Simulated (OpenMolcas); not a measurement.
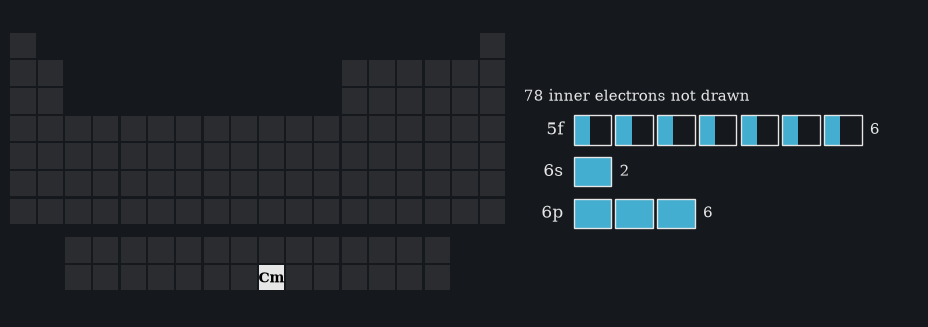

Left, the place of curium in the periodic table; right, the outer shells of the leading configuration of the lowest level: a box for each of the 2l + 1 orbitals, shaded by the share of the shell that is filled, with the electron count at the right.

# Multiconfigurational calculation for Cm⁴⁺ (part 1 of 2)

- system: Cm⁴⁺, among 8 point charges of −1 e at 2.49 Å, hexagonal bipyramid (D6h), axial distortion 1.16, whose field is part of the energies.
- method: state-averaged CASSCF, active space 6 electrons in the shell 5f, basis ANO-RCC-VDZP, DKH2 scalar Hamiltonian, spin-orbit coupling by RASSI with atomic mean-field integrals (OpenMolcas)

The input:
```
&GATEWAY
Coord
1

Cm 0.0 0.0 0.0
Basis=ANO-RCC-VDZP
Group=XYZ
NoMove
AngMom=0.0 0.0 0.0
AMFI
XField
4 Angstrom 0
2.490000 0.000000 0.000000 -1.000000
1.245000 2.156403 0.000000 -1.000000
1.245000 -2.156403 0.000000 -1.000000
0.000000 0.000000 2.888400 -1.000000
&SEWARD
&RASSCF
FileOrb=start.orb
Symmetry=1
Spin=7
nActEl=6 0 0
Inactive=21 22
Ras2=0 7
CIRoot=7 7 1
SDav=7
CIMx=300
Iter=120 100
PrWF=0.3
OrbListing=Nothing
MaxOrb=0
>>> COPY $Project.JobIph JOB001
&RASSCF
FileOrb=start.orb
Symmetry=1
Spin=5
nActEl=6 0 0
Inactive=21 22
Ras2=0 7
CIRoot=140 140 1
SDav=140
CIMx=300
Iter=120 100
PrWF=0.3
OrbListing=Nothing
MaxOrb=0
CIOnly
>>> COPY $Project.JobIph JOB002
&RASSCF
FileOrb=start.orb
Symmetry=1
Spin=3
nActEl=6 0 0
Inactive=21 22
Ras2=0 7
CIRoot=162 162 1
SDav=588
CIMx=300
Iter=120 100
PrWF=0.3
OrbListing=Nothing
MaxOrb=0
CIOnly
>>> COPY $Project.JobIph JOB003
&RASSCF
FileOrb=start.orb
Symmetry=1
Spin=1
nActEl=6 0 0
Inactive=21 22
Ras2=0 7
CIRoot=162 162 1
SDav=490
CIMx=300
Iter=120 100
PrWF=0.3
OrbListing=Nothing
MaxOrb=0
CIOnly
>>> COPY $Project.JobIph JOB004
&RASSI
NrOfJobIphs=3 7 88 75
1 2 3 4 5 6 7
1 2 3 4 5 6 7 8 9 10 11 12 13 14 15 16 17 18 19 20 21 22 23 24 25 26 27
28 29 30 31 32 33 34 35 36 37 38 39 40 41 42 43 44 45 46 47 48 49 50 51
52 53 54 55 56 57 58 59 60 61 62 63 64 65 66 67 68 69 70 71 72 73 74 75
76 77 78 79 80 81 82 83 84 85 86 87 88
1 2 3 4 5 6 7 8 9 10 11 12 13 14 15 16 17 18 19 20 21 22 23 24 25 26 27
28 29 30 31 32 33 34 35 36 37 38 39 40 41 42 43 44 45 46 47 48 49 50 51
52 53 54 55 56 57 58 59 60 61 62 63 64 65 66 67 68 69 70 71 72 73 74 75
IphNames
JOB001
JOB002
JOB003
EJob
SpinOrbit
DIPRint=1.0
SOCoupling=1000.0
Subsets=2
Property=9
'ANGMOM' 1 'ANGMOM' 2 'ANGMOM' 3 'MLTPL  1' 1 'MLTPL  1' 2 'MLTPL  1' 3
'AMFI' 1 'AMFI' 2 'AMFI' 3
SOProperty=3
'ANGMOM' 1 'ANGMOM' 2 'ANGMOM' 3
```

The file start.orb holds starting orbitals from an earlier step. A driver script formed the levels outside the program, from RASSI's spin-orbit matrix and the active-space energies, averaged over the components of each term or state.

Command:
```bash
OMP_NUM_THREADS=1 MOLCAS_MEM=2252 MOLCAS_PROJECT=a pymolcas a.inp > a.log  # once for each step of the input, in one work folder
```

Output (extracts):
```
--- SEWARD ---
Basis set label: CM.ANO-RCC...8S7P5D3F1G.

      Electronic valence basis set:
      ------------------
      Associated Effective Charge  96.000000 au
      Associated Actual Charge     96.000000 au
      Nuclear Model: Point charge

      Shell  nPrim  nBasis  Cartesian Spherical Contaminant
         s      26       8        X
         p      23       7        X
         d      17       5                 X
         f      13       3                 X
         g       5       1                 X
                  Relativistic Douglas-Kroll-Hess integrals:
                    - DKH order of Hamiltonian: 2
                    - DKH order of Properties : 0
                  Atomic mean-field integrals
--- RASSCF ---
Wave function specifications:
      -----------------------------

      Number of closed shell electrons          86
      Number of electrons in active shells       6
      Max number of holes in RAS1 space          0
      Max nr of electrons in RAS3 space          0
      Number of inactive orbitals               43
      Number of active orbitals                  7
      Number of secondary orbitals              34
      Spin quantum number                      3.0
      State symmetry                             1
Orbital specifications:
      -----------------------

      Symmetry species                           1   2
                                                ag  au
      Frozen orbitals                            0   0
      Inactive orbitals                         21  22
      Active orbitals                            0   7
      RAS1 orbitals                              0   0
      RAS2 orbitals                              0   7
      RAS3 orbitals                              0   0
      Secondary orbitals                        21  13
      Deleted orbitals                           0   0
      Number of basis functions                 42  42
      Number of CSFs                             7
      Number of root(s) required                 7
      Iter CI   SX   CI       RASSCF       Energy    max ROT     max BLB   max BLB  Level Ln srch  Step   QN
          iter iter root      energy       change     param      element    value   shift minimum  type update
 Nr of preliminary CI iterations:   1
      Total energies have been shifted. Add               -31000.00 au
        1   1    6    0  -194.85368498    0.00E+00   1.06E-01*  21  22 1  4.06E-01*  0.00   0.00    SX    NO
        2   1    7    0  -195.03261401   -1.79E-01*  6.12E-02   17  30 1  1.62E-01*  0.00   0.00    SX    NO
        3   1    6    0  -195.05605871   -2.34E-02*  4.04E-02   18  31 1 -8.93E-02*  0.00   0.00    SX    NO
        4   1    7    0  -195.06609809   -1.00E-02*  2.77E-02   17  30 1  6.12E-02*  0.00   0.00    SX    NO
        5   1    6    0  -195.07004851   -3.95E-03*  1.07E-02   19  32 1 -4.19E-02*  0.00   0.59    LS   YES
        6   1    5    0  -195.07383847   -3.79E-03* -8.64E-04   26  39 2  1.94E-03*  0.00   1.06    QN   YES
        7   1    4    0  -195.07385322   -1.47E-05*  1.92E-04   22  35 2  1.32E-04*  0.00   0.99    QN   YES
        8   1    4    0  -195.07385326   -4.56E-08* -5.07E-05   25  31 2  4.34E-05   0.00   0.78    QN   YES
        9   1    3    0  -195.07385327   -6.37E-09  -3.66E-06   21  25 2 -4.01E-06   0.00   1.03    QN   YES
      Convergence after  9 iterations
       10   1    3    0  -195.07385327   -7.28E-11  -3.66E-06   18  31 1 -8.34E-07   0.00   1.03    QN   YES
      Natural orbitals and occupation numbers for root  1
      sym 2:   1.000000   1.000000   1.000000   1.000000   1.000000   1.000000  -0.000000
      Natural orbitals and occupation numbers for root  2
      sym 2:   0.000000   1.000000   1.000000   1.000000   1.000000   1.000000   1.000000
      Natural orbitals and occupation numbers for root  3
      sym 2:   1.000000  -0.000000   1.000000   1.000000   1.000000   1.000000   1.000000
::    RASSCF root number  1 Total energy: -31195.08026159
::    RASSCF root number  2 Total energy: -31195.07948992
::    RASSCF root number  3 Total energy: -31195.07274459
::    RASSCF root number  4 Total energy: -31195.07274459
::    RASSCF root number  5 Total energy: -31195.07076444
::    RASSCF root number  6 Total energy: -31195.07076444
::    RASSCF root number  7 Total energy: -31195.07020329
--- RASSCF ---
Wave function specifications:
      -----------------------------

      Number of closed shell electrons          86
      Number of electrons in active shells       6
      Max number of holes in RAS1 space          0
      Max nr of electrons in RAS3 space          0
      Number of inactive orbitals               43
      Number of active orbitals                  7
      Number of secondary orbitals              34
      Spin quantum number                      2.0
      State symmetry                             1
Orbital specifications:
      -----------------------

      Symmetry species                           1   2
                                                ag  au
      Frozen orbitals                            0   0
      Inactive orbitals                         21  22
      Active orbitals                            0   7
      RAS1 orbitals                              0   0
      RAS2 orbitals                              0   7
      RAS3 orbitals                              0   0
      Secondary orbitals                        21  13
      Deleted orbitals                           0   0
      Number of basis functions                 42  42
      Number of CSFs                           140
      Number of root(s) required               140
      Iter CI   SX   CI       RASSCF       Energy    max ROT     max BLB   max BLB  Level Ln srch  Step   QN
          iter iter root      energy       change     param      element    value   shift minimum  type update
 Nr of preliminary CI iterations:   1
        1   1    0    0-31194.89662359    0.00E+00   0.00E+00   26  39 2 -1.25E-02*  0.00   0.00    SX    NO
      Natural orbitals and occupation numbers for root  1
      sym 2:   0.784043   0.850789   0.895742   0.917578   0.901912   0.938366   0.711570
      Natural orbitals and occupation numbers for root  2
      sym 2:   0.783928   0.938124   0.899932   0.917895   0.897811   0.850714   0.711596
      Natural orbitals and occupation numbers for root  3
      sym 2:   0.794500   0.915067   0.791285   0.770479   0.886121   0.919617   0.922933
::    RASSCF root number  1 Total energy: -31194.98314417
::    RASSCF root number  2 Total energy: -31194.98314417
::    RASSCF root number  3 Total energy: -31194.98260176
::    RASSCF root number  4 Total energy: -31194.98260176
::    RASSCF root number  5 Total energy: -31194.98160144
::    RASSCF root number  6 Total energy: -31194.97289262
::    RASSCF root number  7 Total energy: -31194.97289262
::    RASSCF root number  8 Total energy: -31194.97275891
::    RASSCF root number  9 Total energy: -31194.97275891
::    RASSCF root number 10 Total energy: -31194.97260154
::    RASSCF root number 11 Total energy: -31194.97255081
::    RASSCF root number 12 Total energy: -31194.97254580
::    RASSCF root number 13 Total energy: -31194.97216886
::    RASSCF root number 14 Total energy: -31194.97194096
::    RASSCF root number 15 Total energy: -31194.97194096
::    RASSCF root number 16 Total energy: -31194.97171957
::    RASSCF root number 17 Total energy: -31194.97171957
::    RASSCF root number 18 Total energy: -31194.97157526
::    RASSCF root number 19 Total energy: -31194.97133973
::    RASSCF root number 20 Total energy: -31194.97133973
::    RASSCF root number 21 Total energy: -31194.96934549
::    RASSCF root number 22 Total energy: -31194.96934549
::    RASSCF root number 23 Total energy: -31194.96866698
::    RASSCF root number 24 Total energy: -31194.96866698
::    RASSCF root number 25 Total energy: -31194.96682551
::    RASSCF root number 26 Total energy: -31194.96664905
::    RASSCF root number 27 Total energy: -31194.96522239
::    RASSCF root number 28 Total energy: -31194.96522239
::    RASSCF root number 29 Total energy: -31194.96485656
::    RASSCF root number 30 Total energy: -31194.96485656
--- RASSCF ---
Wave function specifications:
      -----------------------------

      Number of closed shell electrons          86
      Number of electrons in active shells       6
      Max number of holes in RAS1 space          0
      Max nr of electrons in RAS3 space          0
      Number of inactive orbitals               43
      Number of active orbitals                  7
      Number of secondary orbitals              34
      Spin quantum number                      1.0
      State symmetry                             1
Orbital specifications:
      -----------------------

      Symmetry species                           1   2
                                                ag  au
      Frozen orbitals                            0   0
      Inactive orbitals                         21  22
      Active orbitals                            0   7
      RAS1 orbitals                              0   0
      RAS2 orbitals                              0   7
      RAS3 orbitals                              0   0
      Secondary orbitals                        21  13
      Deleted orbitals                           0   0
      Number of basis functions                 42  42
      Number of CSFs                           588
      Number of root(s) required               162
      Iter CI   SX   CI       RASSCF       Energy    max ROT     max BLB   max BLB  Level Ln srch  Step   QN
          iter iter root      energy       change     param      element    value   shift minimum  type update
 Nr of preliminary CI iterations:   1
        1   1    0    0-31194.88756988    0.00E+00   0.00E+00   26  39 2 -1.52E-02*  0.00   0.00    SX    NO
      Natural orbitals and occupation numbers for root  1
      sym 2:   0.822042   0.887083   1.051606   0.734094   1.051606   0.887083   0.566486
      Natural orbitals and occupation numbers for root  2
      sym 2:   0.847909   0.902739   1.088077   0.662171   0.965887   0.995649   0.537569
      Natural orbitals and occupation numbers for root  3
      sym 2:   0.846572   0.889165   1.088094   0.666387   0.966830   1.005006   0.537946
::    RASSCF root number  1 Total energy: -31194.90739843
::    RASSCF root number  2 Total energy: -31194.90735646
::    RASSCF root number  3 Total energy: -31194.90735646
::    RASSCF root number  4 Total energy: -31194.90724281
::    RASSCF root number  5 Total energy: -31194.90724281
::    RASSCF root number  6 Total energy: -31194.90715272
::    RASSCF root number  7 Total energy: -31194.90660919
::    RASSCF root number  8 Total energy: -31194.90652282
::    RASSCF root number  9 Total energy: -31194.90630587
::    RASSCF root number 10 Total energy: -31194.90630587
::    RASSCF root number 11 Total energy: -31194.90628132
::    RASSCF root number 12 Total energy: -31194.90628132
::    RASSCF root number 13 Total energy: -31194.90581522
::    RASSCF root number 14 Total energy: -31194.90581522
::    RASSCF root number 15 Total energy: -31194.90516778
::    RASSCF root number 16 Total energy: -31194.90513622
::    RASSCF root number 17 Total energy: -31194.90432577
::    RASSCF root number 18 Total energy: -31194.90432577
::    RASSCF root number 19 Total energy: -31194.90331522
::    RASSCF root number 20 Total energy: -31194.90331522
::    RASSCF root number 21 Total energy: -31194.90214855
::    RASSCF root number 22 Total energy: -31194.90214093
::    RASSCF root number 23 Total energy: -31194.90124166
::    RASSCF root number 24 Total energy: -31194.90123737
::    RASSCF root number 25 Total energy: -31194.90123737
::    RASSCF root number 26 Total energy: -31194.90117954
::    RASSCF root number 27 Total energy: -31194.90117954
::    RASSCF root number 28 Total energy: -31194.90117268
::    RASSCF root number 29 Total energy: -31194.90088730
::    RASSCF root number 30 Total energy: -31194.90081097
--- RASSCF ---
Wave function specifications:
      -----------------------------

      Number of closed shell electrons          86
      Number of electrons in active shells       6
      Max number of holes in RAS1 space          0
      Max nr of electrons in RAS3 space          0
      Number of inactive orbitals               43
      Number of active orbitals                  7
      Number of secondary orbitals              34
      Spin quantum number                      0.0
      State symmetry                             1
Orbital specifications:
      -----------------------

      Symmetry species                           1   2
                                                ag  au
      Frozen orbitals                            0   0
      Inactive orbitals                         21  22
      Active orbitals                            0   7
      RAS1 orbitals                              0   0
      RAS2 orbitals                              0   7
      RAS3 orbitals                              0   0
      Secondary orbitals                        21  13
      Deleted orbitals                           0   0
      Number of basis functions                 42  42
      Number of CSFs                           490
      Number of root(s) required               162
      Iter CI   SX   CI       RASSCF       Energy    max ROT     max BLB   max BLB  Level Ln srch  Step   QN
          iter iter root      energy       change     param      element    value   shift minimum  type update
 Nr of preliminary CI iterations:   1
        1   1    0    0-31194.84512942    0.00E+00   0.00E+00   26  39 2 -1.77E-02*  0.00   0.00    SX    NO
      Natural orbitals and occupation numbers for root  1
      sym 2:   0.750062   1.079743   0.786897   1.072611   0.786896   1.079743   0.444049
      Natural orbitals and occupation numbers for root  2
      sym 2:   0.613635   0.864767   0.986774   1.005840   1.033862   1.124509   0.370613
      Natural orbitals and occupation numbers for root  3
      sym 2:   0.719265   1.085473   0.783714   1.095394   0.994814   0.983344   0.337996
::    RASSCF root number  1 Total energy: -31194.87479805
::    RASSCF root number  2 Total energy: -31194.87471353
::    RASSCF root number  3 Total energy: -31194.87471353
::    RASSCF root number  4 Total energy: -31194.87448525
::    RASSCF root number  5 Total energy: -31194.87448525
::    RASSCF root number  6 Total energy: -31194.87429458
::    RASSCF root number  7 Total energy: -31194.87350982
::    RASSCF root number  8 Total energy: -31194.87317392
::    RASSCF root number  9 Total energy: -31194.87317392
::    RASSCF root number 10 Total energy: -31194.87251180
::    RASSCF root number 11 Total energy: -31194.87251180
::    RASSCF root number 12 Total energy: -31194.87204511
::    RASSCF root number 13 Total energy: -31194.87173237
::    RASSCF root number 14 Total energy: -31194.87169402
::    RASSCF root number 15 Total energy: -31194.87083097
::    RASSCF root number 16 Total energy: -31194.87083097
::    RASSCF root number 17 Total energy: -31194.86991441
::    RASSCF root number 18 Total energy: -31194.86991441
::    RASSCF root number 19 Total energy: -31194.86903686
::    RASSCF root number 20 Total energy: -31194.86902727
::    RASSCF root number 21 Total energy: -31194.86824642
::    RASSCF root number 22 Total energy: -31194.86824642
::    RASSCF root number 23 Total energy: -31194.86754612
::    RASSCF root number 24 Total energy: -31194.86754612
::    RASSCF root number 25 Total energy: -31194.86682152
::    RASSCF root number 26 Total energy: -31194.86681412
::    RASSCF root number 27 Total energy: -31194.86654320
::    RASSCF root number 28 Total energy: -31194.86654084
::    RASSCF root number 29 Total energy: -31194.86654084
::    RASSCF root number 30 Total energy: -31194.86653603
```

(Continued in part 2.) Outcome of the run: converged.

The OpenMolcas run behind this took 1.9 min of wall time on one thread (processor not recorded).
